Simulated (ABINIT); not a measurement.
# BP: electron bands

BP in the hexagonal space group P6₃mc, a = 3.188 Å and c = 5.290 Å. The bands below were computed with LDA in ABINIT (a plane-wave cutoff of 925 eV). Dots are the computed points. Zero is the top of the valence band.

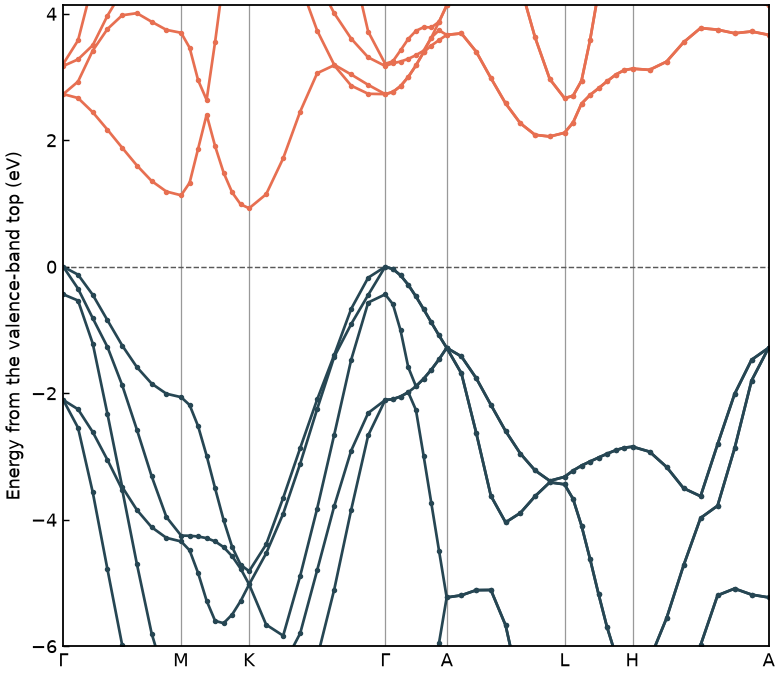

On the lines shown, the highest filled state is at Γ, the lowest empty one at K. That makes an indirect gap of 0.92 eV. Vertical transitions start at 2.73 eV, at Γ. LDA as a rule gives too small a gap, so the measured one is probably larger. BP normally takes another structure (F4̄3m).

| point | highest filled (eV) | lowest empty (eV) | difference (eV) |
| --- | --- | --- | --- |
| Γ | 0.00 | 2.73 | 2.73 |
| M | −2.06 | 1.13 | 3.19 |
| K | −4.81 | 0.92 | 5.74 |
| A | −1.28 | 3.67 | 4.95 |
| L | −3.32 | 2.12 | 5.44 |
| H | −2.85 | 3.13 | 5.98 |

Measured cost of this study's runs, whether or not they are used above (ABINIT, LDA, BP, 4 atoms, cutoff 34 Ha), all on 8 MPI ranks of Arm Neoverse V2, shared host:

| run | k-mesh | wall time |
| --- | --- | --- |
| SCF | 6×6×4 | 4.7 s |
| bands | – | 7.6 s |

Each time is that of one step. Some steps read the files of earlier runs, which need not all be listed here.
